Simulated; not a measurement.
# Bi₂Te₃: electron bands

Tellurobismuthite (Bi₂Te₃) (space group R3̄m, No. 166); a = 4.386 Å and c = 30.497 Å. The bands below were computed with PBE and spin–orbit coupling (a plane-wave cutoff of 420 eV and 9 × 9 × 9 k-points). Dots are the computed points. Zero is the top of the valence band.

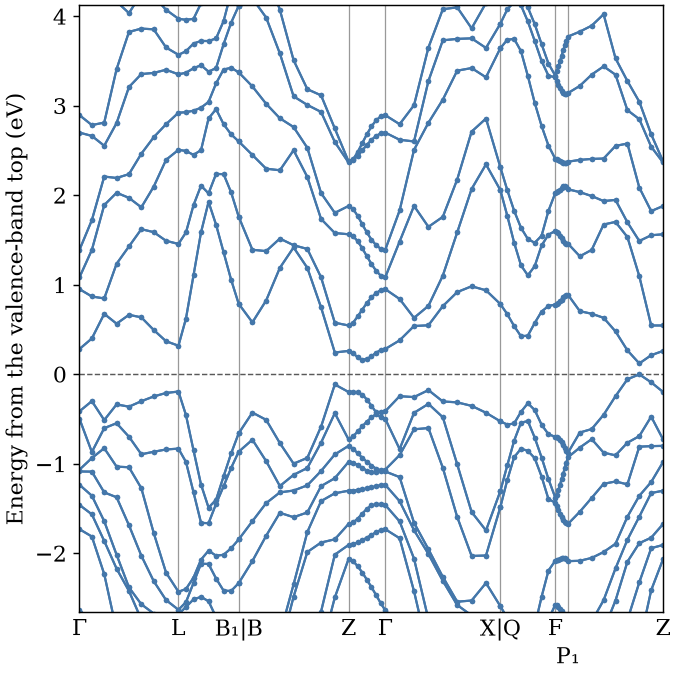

Both band edges lie between Z and P₁ (about 25 % of the way from Z) on this path. The gap is 0.12 eV and direct on this path, to within 0.01 eV. Gaps from PBE tend to fall short of measured ones, often by a third or more.

| point | highest filled (eV) | lowest empty (eV) | difference (eV) |
| --- | --- | --- | --- |
| Γ | −0.41 | 0.28 | 0.70 |
| L | −0.19 | 0.32 | 0.51 |
| B₁ | −0.66 | 0.79 | 1.45 |
| B | −0.66 | 0.79 | 1.45 |
| Z | −0.20 | 0.26 | 0.46 |
| X | −0.52 | 0.79 | 1.31 |
| Q | −0.52 | 0.79 | 1.31 |
| F | −0.70 | 0.78 | 1.48 |
| P₁ | −0.88 | 0.89 | 1.77 |

Run times and hardware (PBE, spin-orbit, Bi2Te3, 5 atoms, k-mesh 9×9×9, cutoff 420 eV), all on 1 × NVIDIA GB200 with 16 threads of Arm Neoverse V2, shared host:

| run | dense mesh | wall time |
| --- | --- | --- |
| relaxation of atoms | – | 6.4 s |
| SCF, dense-mesh levels and bands, from a saved state | 12×12×12 | 6.8 s |
